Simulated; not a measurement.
# Local environments in glassy nearly rigid 77ZrO2-23SiO2 (mol %) at 1800 K (90 atoms)

Density of this cell: 4.39 g/cm³. The cell holds 90 atoms: 23 Zr, 7 Si and 60 O. Cell: a = 10.716 Å, b = 10.716 Å, c = 10.716 Å, α = 90.0°, β = 90.0°, γ = 90.0°. 90 atoms (23 Zr, 7 Si, 60 O) placed at random at 4.39 g/cm³, melted at 4000 K for 10 ps at fixed volume with the Morse and Coulomb pair potential with partial charges (Pedone, Malavasi, Menziani, Cormack and Segre, J. Phys. Chem. B 110, 11780 (2006)). Snapshot at the end of a hold of 10 ps at 1800 K and fixed volume.

Computed with an electronic-structure code: Kohn-Sham DFT, PBE, PAW (set soft_2), plane waves; cutoff 420 eV, Γ point, fermi-dirac smearing of 0.155 eV. Geometry: the geometry as built.

The whole cell was solved; only parts of it are printed.

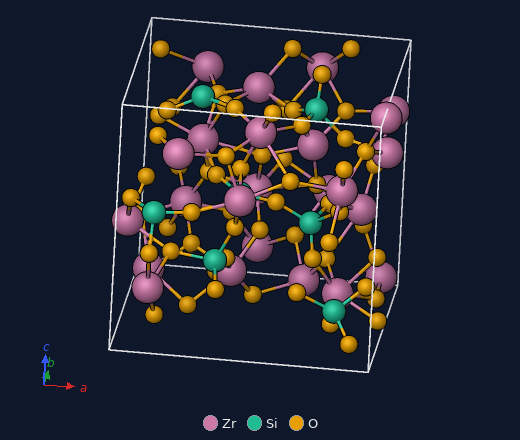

The whole cell (zirconium pink, silicon teal, oxygen orange). Some periodic images of atoms are drawn too.

Local excerpt of 22 atoms (numbers count through the whole input) about O43, which has 4 bonded neighbours where the commonest count for O is 3; x, y, z are measured from there.

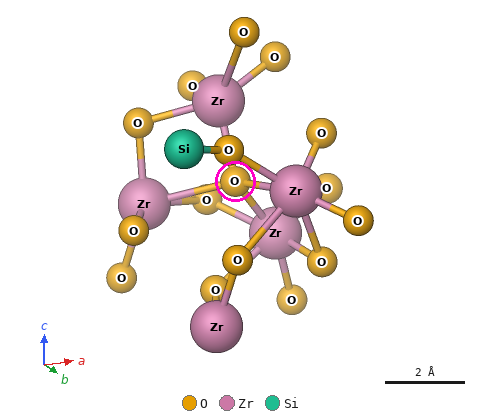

The atoms of the table, within 4.3 Å (arrows a, b, c point along x, y, z); some may hide others; the central atom is ringed.

```
atom      x      y      z  distance (Å)  bonds  Löwdin charge (e)     Fx     Fy  Fz (eV/Å)
 O43   0.00   0.00   0.00          0.00      4              -0.64  -1.65  -0.04       0.41
 Zr6  -0.17  -0.72   1.96          2.10      8               1.51  -0.02  -0.50      -1.44
Zr23   0.33   1.88  -0.90          2.11      6               1.37  -1.38   2.82      -0.18
Zr17   1.95  -0.70  -0.66          2.18      6               1.40  -1.60  -2.10      -0.08
 Zr4  -2.44  -0.14  -0.36          2.48      6               1.49   2.86   0.77      -0.80
 O60   0.79  -2.40   0.09          2.53      3              -0.79  -0.28  -0.49       0.75
 O82   2.33   0.07   1.04          2.56      3              -0.66   1.26  -0.53       0.79
 O84  -1.62   2.05   0.25          2.62      3              -0.75  -0.80  -0.30       0.09
 O58  -0.87   0.79  -2.57          2.83      3              -0.71  -1.33  -0.17      -1.05
 O39  -2.20  -1.13   1.49          2.89      3              -0.67  -0.15   0.62      -0.15
 O48   1.89   1.19  -2.02          3.01      3              -0.71  -0.27  -1.61      -0.15
 O70  -2.08  -1.76  -1.54          3.13      2              -0.62  -1.37   0.53      -0.87
 O69   1.40   2.77   0.41          3.13      2              -0.65   0.08   1.26       2.40
 O78   0.72  -1.62  -2.60          3.14      3              -0.64   0.44   0.10      -0.04
 O50  -1.49   0.76   2.90          3.35      3              -0.68   1.23   0.46       1.76
 O31   1.02   0.18   3.24          3.40      3              -0.62  -0.01   0.34       0.92
Si28   0.21  -3.98  -0.24          4.00      4               1.68   1.46   2.86       7.62
Zr20  -0.27  -0.62  -3.98          4.04      6               1.43  -0.64   1.17       1.88
 O63   3.67  -0.72  -1.63          4.08      3              -0.62  -0.24  -1.23      -0.41
 O37  -3.56   1.08  -1.87          4.17      3              -0.68   0.35  -1.71       0.12
 O75   0.10   3.57  -2.18          4.18      2              -0.75   3.29  -0.40      -1.53
 O62   1.34  -2.69   3.08          4.30      3              -0.68  -3.51   1.55       2.09
```

The column of bonds counts only the pairs O-Zr within 2.82 Å, O-Si within 2.16 Å; other neighbours, such as metal atoms beside each other in a compound, aren't counted, and periodic images can show an atom twice.

The surroundings of Si27, which bears the longest force, nearest first, numbered as they follow in the input and with coordinates relative to it.

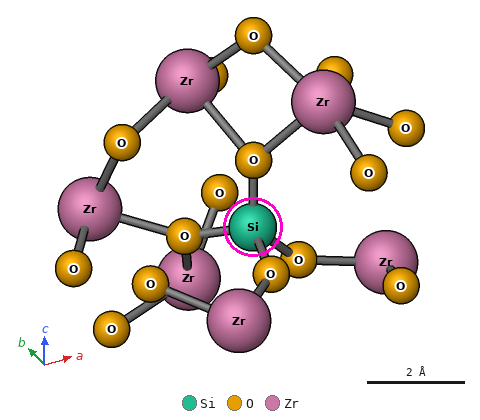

The atoms of the table, within 4.1 Å (arrows a, b, c point along x, y, z); some may hide others; the central atom is ringed.

```
atom      x      y      z  distance (Å)  bonds  Löwdin charge (e)     Fx     Fy  Fz (eV/Å)
Si27   0.00   0.00   0.00          0.00      4               1.68   1.17  -6.17      -7.86
 O53   0.12   0.27   1.45          1.48      3              -0.76   1.77   1.57       6.97
 O88  -1.05   1.02  -0.49          1.54      3              -0.73  -2.17   3.03      -2.22
 O79  -0.42  -1.60  -0.16          1.66      2              -0.78  -0.24   0.16       0.21
 O62   1.24   0.21  -1.24          1.76      3              -0.68  -3.51   1.55       2.09
 Zr6  -0.28   2.19  -2.36          3.23      8               1.51  -0.02  -0.50      -1.44
Zr22   1.32  -0.51   2.97          3.29      7               1.51  -0.87  -1.27       2.86
 O36   2.33  -2.23  -0.83          3.33      3              -0.68   0.38  -1.33       0.85
Zr20  -0.37   2.29   2.42          3.35      6               1.43  -0.64   1.17       1.88
 O51  -2.36   1.45   1.90          3.36      3              -0.67   0.37  -0.27       0.23
 O31   0.91   3.09  -1.08          3.39      3              -0.62  -0.01   0.34       0.92
 Zr8   3.04  -0.28  -1.51          3.40      5               1.49   3.48  -2.16      -1.78
 Zr7  -2.64   2.24  -0.07          3.46      6               1.47   0.99   2.62       0.17
 O61  -3.22  -1.46   0.28          3.55      2              -0.71  -1.25  -1.39       1.77
Zr18  -1.96  -3.02  -0.11          3.60      6               1.47  -0.22   4.35       0.56
 O34   1.29  -2.58   2.38          3.74      3              -0.75   0.05  -0.23      -0.21
 O46   2.71   1.54   2.15          3.79      3              -0.66   0.63   1.06       0.26
 O86   3.07  -0.93   2.09          3.83      3              -0.61   0.45  -1.89      -1.74
 O73  -3.84   0.71  -0.36          3.93      3              -0.66  -1.35   0.79      -1.73
 O78   0.61   1.29   3.80          4.06      3              -0.64   0.44   0.10      -0.04
 O39  -2.31   1.78  -2.83          4.06      3              -0.67  -0.15   0.62      -0.15
 O76   0.93   3.69   1.44          4.07      3              -0.62  -0.70  -0.19       0.08
```

The column of bonds counts only the pairs O-Zr within 2.82 Å, O-Si within 2.16 Å; other neighbours, such as metal atoms beside each other in a compound, aren't counted, and periodic images can show an atom twice.

A closer look about Si25, one of the 7 Si atoms: 46 atoms, nearest first, numbered in the order of the input, with positions taken from that point.

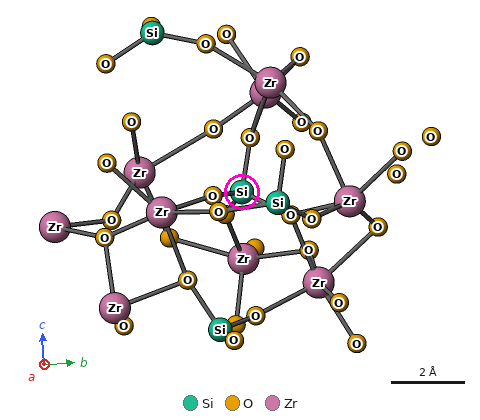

The atoms of the table, within 5.4 Å (arrows a, b, c point along x, y, z); some may hide others; the central atom is ringed.

```
atom      x      y      z  distance (Å)  bonds  Löwdin charge (e)     Fx     Fy  Fz (eV/Å)
Si25   0.00   0.00   0.00          0.00      4               1.68   3.87  -2.96      -2.62
 O55  -0.20   0.33   1.48          1.53      3              -0.78  -0.66   1.52       5.53
 O52  -1.40  -0.36  -0.59          1.56      2              -0.77  -1.31  -0.96      -0.88
 O73   0.82   1.24  -0.69          1.64      3              -0.66  -1.35   0.79      -1.73
 O61   1.44  -0.94  -0.06          1.72      2              -0.71  -1.25  -1.39       1.77
 O49  -1.96   1.96  -1.69          3.24      3              -0.69   0.37   1.72      -0.76
 Zr3  -0.08   2.00  -2.59          3.27      6               1.55   0.26  -1.96       0.76
Zr12   1.46   0.80   2.96          3.40      5               1.54  -1.27   1.44       2.52
 O51   2.30   1.97   1.57          3.42      3              -0.67   0.37  -0.27       0.23
 Zr7   2.02   2.76  -0.40          3.45      6               1.47   0.99   2.62       0.17
Zr19  -1.95   0.98   2.69          3.46      6               1.44   0.41   0.94       1.54
 O86  -2.98  -0.41   1.76          3.48      3              -0.61   0.45  -1.89      -1.74
 O59   0.72   0.14  -3.41          3.49      2              -0.74  -0.52   0.81      -0.74
 O41   1.90  -1.80  -2.34          3.51      3              -0.71   0.71  -2.08       0.17
 Zr8  -3.02   0.24  -1.84          3.54      5               1.49   3.48  -2.16      -1.78
Zr18   2.71  -2.49  -0.44          3.71      6               1.47  -0.22   4.35       0.56
 O64  -1.25  -2.82   2.07          3.72      2              -0.63  -1.81  -0.05      -1.12
 O90  -1.43  -3.49  -0.60          3.82      2              -0.63  -1.55   0.10       1.22
 O47   0.25   3.68  -1.15          3.86      3              -0.69   0.82  -1.31      -1.57
Zr21  -2.88  -2.51   0.67          3.88      6               1.57   2.71  -0.06       0.63
 O88   3.61   1.54  -0.82          4.01      3              -0.73  -2.17   3.03      -2.22
 O68  -0.32   1.82   3.63          4.07      3              -0.68   2.14  -0.66      -0.48
 O33  -2.14  -0.14  -3.64          4.22      2              -0.66  -0.96  -0.52      -0.25
 O36  -3.73  -1.70  -1.17          4.26      3              -0.68   0.38  -1.33       0.85
Si24   1.83  -0.96  -3.74          4.27      4               1.71  -2.02  -1.29       1.94
 O46  -3.34   2.07   1.82          4.33      3              -0.66   0.63   1.06       0.26
 O89   1.47  -3.98  -1.05          4.37      3              -0.65  -0.54  -1.52      -0.13
 O79   4.24  -1.07  -0.49          4.40      2              -0.78  -0.24   0.16       0.21
 O65   1.39  -0.91   4.12          4.44      2              -0.76   1.39   3.76      -2.27
 O39   2.36   2.30  -3.16          4.57      3              -0.67  -0.15   0.62      -0.15
Si27   4.66   0.52  -0.33          4.70      4               1.68   1.17  -6.17      -7.86
 O53   4.79   0.79   1.12          4.98      3              -0.76   1.77   1.57       6.97
 O45  -2.27   4.51   0.27          5.05      3              -0.64   0.28  -0.37      -0.51
 O62  -4.82   0.74  -1.57          5.12      3              -0.68  -3.51   1.55       2.09
Si29   1.08  -2.35   4.49          5.18      4               1.68  -2.63  -2.68       3.45
 O67  -0.76  -2.19   4.66          5.21      3              -0.74   1.19  -0.43       1.30
 O71   0.12   2.94  -4.31          5.22      3              -0.61  -0.04   0.56      -0.01
Zr16  -0.39  -5.16  -0.70          5.22      6               1.47   1.15   2.24       2.71
 O57   3.29  -3.99   0.99          5.27      3              -0.70   0.24   0.10      -0.57
 O83   3.32  -0.73  -4.05          5.29      2              -0.78   4.98   2.06      -1.97
 O38   3.19   4.17   0.90          5.33      4              -0.65  -1.86   0.37      -0.96
Zr14   2.13  -3.86  -3.00          5.33      6               1.49   0.28  -1.65      -2.93
 O32  -2.43  -3.20  -3.51          5.33      3              -0.77   0.33   0.05      -0.51
 O40  -3.20   0.10   4.33          5.39      3              -0.69   0.95  -0.41      -1.25
 O42   1.30  -3.69   3.71          5.39      3              -0.75  -0.05  -0.74      -1.72
 O85   0.42   5.25   1.26          5.42      2              -0.64   1.66   0.22      -0.13
```

The column of bonds counts only the pairs O-Zr within 2.82 Å, O-Si within 2.16 Å; other neighbours, such as metal atoms beside each other in a compound, aren't counted, and periodic images can show an atom twice.

The surroundings of Zr23, whose charge lies farthest from its element's mean, nearest first, numbered as they follow in the input and with coordinates relative to it.

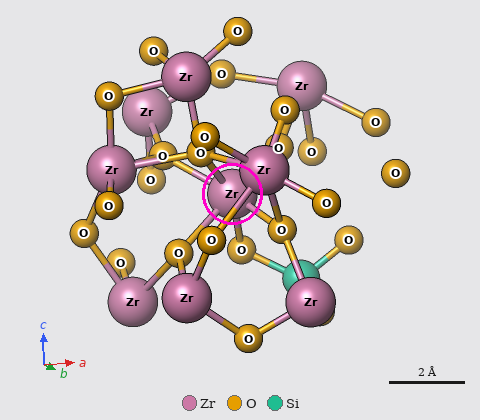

The atoms of the table, within 4.6 Å (arrows a, b, c point along x, y, z); some may hide others; the central atom is ringed.

```
atom      x      y      z  distance (Å)  bonds  Löwdin charge (e)     Fx     Fy  Fz (eV/Å)
Zr23   0.00   0.00   0.00          0.00      6               1.37  -1.38   2.82      -0.18
 O69   1.06   0.89   1.31          1.91      2              -0.65   0.08   1.26       2.40
 O48   1.56  -0.68  -1.12          2.04      3              -0.71  -0.27  -1.61      -0.15
 O43  -0.33  -1.88   0.90          2.11      4              -0.64  -1.65  -0.04       0.41
 O75  -0.24   1.69  -1.28          2.14      2              -0.75   3.29  -0.40      -1.53
 O84  -1.95   0.17   1.15          2.27      3              -0.75  -0.80  -0.30       0.09
 O58  -1.20  -1.08  -1.68          2.33      3              -0.71  -1.33  -0.17      -1.05
Zr17   1.62  -2.58   0.24          3.05      6               1.40  -1.60  -2.10      -0.08
Si30   1.30   2.06  -2.09          3.21      4               1.60  -5.04   1.20       2.10
 O82   2.00  -1.80   1.94          3.32      3              -0.66   1.26  -0.53       0.79
 Zr4  -2.78  -2.02   0.53          3.48      6               1.49   2.86   0.77      -0.80
 O77   2.53   2.47  -1.06          3.69      3              -0.72   0.38  -0.04       1.05
 Zr6  -0.51  -2.59   2.86          3.89      8               1.51  -0.02  -0.50      -1.44
 O78   0.38  -3.50  -1.70          3.91      3              -0.64   0.44   0.10      -0.04
 O54   2.08   1.13  -3.13          3.92      4              -0.77   1.52  -1.25      -1.90
Zr13  -2.84   0.15  -2.75          3.96      6               1.56  -0.59  -0.29       0.79
 O35  -0.76   1.80   3.49          4.00      4              -0.73  -0.16  -0.21       1.87
Zr20  -0.60  -2.49  -3.09          4.01      6               1.43  -0.64   1.17       1.88
Zr15   1.35   2.21   3.12          4.06      6               1.56  -0.38  -0.38      -3.10
Zr14  -2.77   1.55   2.55          4.07      6               1.49   0.28  -1.65      -2.93
 O37  -3.90  -0.80  -0.98          4.10      3              -0.68   0.35  -1.71       0.12
Zr10   2.44  -1.11  -3.17          4.15      6               1.48   1.79   0.44       2.41
 O42  -3.60   1.72  -1.46          4.25      3              -0.75  -0.05  -0.74      -1.72
 O76   0.70  -1.10  -4.07          4.27      3              -0.62  -0.70  -0.19       0.08
 O63   3.33  -2.59  -0.74          4.29      3              -0.62  -0.24  -1.23      -0.41
 O44  -3.05   2.89   0.89          4.29      3              -0.70  -2.19   1.59      -1.83
 O50  -1.82  -1.11   3.80          4.36      3              -0.68   1.23   0.46       1.76
 O74   1.13   3.95   1.58          4.40      3              -0.77  -0.36  -0.61      -0.52
 O70  -2.41  -3.64  -0.65          4.41      2              -0.62  -1.37   0.53      -0.87
 O60   0.46  -4.27   0.99          4.41      3              -0.79  -0.28  -0.49       0.75
 O72   4.45   0.31   0.38          4.48      3              -0.76  -0.65  -0.32       0.59
 O31   0.68  -1.70   4.14          4.52      3              -0.62  -0.01   0.34       0.92
 O32   3.39   2.21   2.04          4.53      3              -0.77   0.33   0.05      -0.51
 O39  -2.54  -3.01   2.38          4.60      3              -0.67  -0.15   0.62      -0.15
```

The column of bonds counts only the pairs O-Zr within 2.82 Å, O-Si within 2.16 Å; other neighbours, such as metal atoms beside each other in a compound, aren't counted, and periodic images can show an atom twice.

Neighbours are counted within 2.82 Å (O-Zr), 2.16 Å (O-Si).

Length of the force by element and coordination:

```
element  coordination  atoms  mean length of the force (eV/Å)  spread  least  most
      O           all     60                             2.16    1.66  0.315  7.36
      O             2     15                             2.80    1.75  0.356  6.86
      O             3     41                             1.94    1.65  0.315  7.36
      O             4      4                             2.11   0.389   1.70  2.74
     Si           all      7                             6.49    2.16   3.09  10.1
     Zr           all     23                             2.76   0.847   1.03  4.47
     Zr             5      2                             3.82   0.649   3.17  4.47
     Zr             6     17                             2.79   0.734   1.03  4.39
     Zr             7      3                             2.29   0.835   1.22  3.25
     Zr             8      1                             1.53       0   1.53  1.53
```

Löwdin charges by element and coordination (they lack the spilled electrons, 0.045 e an atom on average):

```
element  coordination  atoms  mean charge (e)  spread   least    most
      O           all     60           -0.699  0.0533  -0.789  -0.607
      O             2     15           -0.709  0.0621  -0.787  -0.616
      O             3     41           -0.696  0.0493  -0.789  -0.607
      O             4      4           -0.698  0.0532  -0.769  -0.642
     Si           all      7             1.67  0.0301    1.60    1.71
     Zr           all     23             1.49  0.0536    1.37    1.58
     Zr             5      2             1.51  0.0251    1.49    1.54
     Zr             6     17             1.49  0.0607    1.37    1.58
     Zr             7      3             1.50   0.006    1.50    1.51
     Zr             8      1             1.51       0    1.51    1.51
```

The force components of 1.9 eV/Å r.m.s. hold both thermal displacement and the mismatch between the potential that made the cell and DFT. The network of bonds at the start is that of the classical potential that made the cell, and needn't be the one that DFT or experiment would give. Only the Γ point is sampled, in a cell whose shortest periodic width is 11 Å. The Löwdin charges lack the electrons that the projection spills, 0.045 e an atom on average.

The run (SCF and DOS, PBE, Zr23Si7O60, 90 atoms, k-mesh 1×1×1, cutoff 420 eV) took 26 s on 4 threads of Arm Neoverse V2, shared host.

[Logs are printed without paths, hosts, clocks, repeated set-up lines and the standing remarks that a program may print on its own settings, such as how far it seeks lower states.]

[Hosts, paths, dates, database ids (printed as entryN), source tags and the programs' standing remarks are cut or masked in the printed files.]
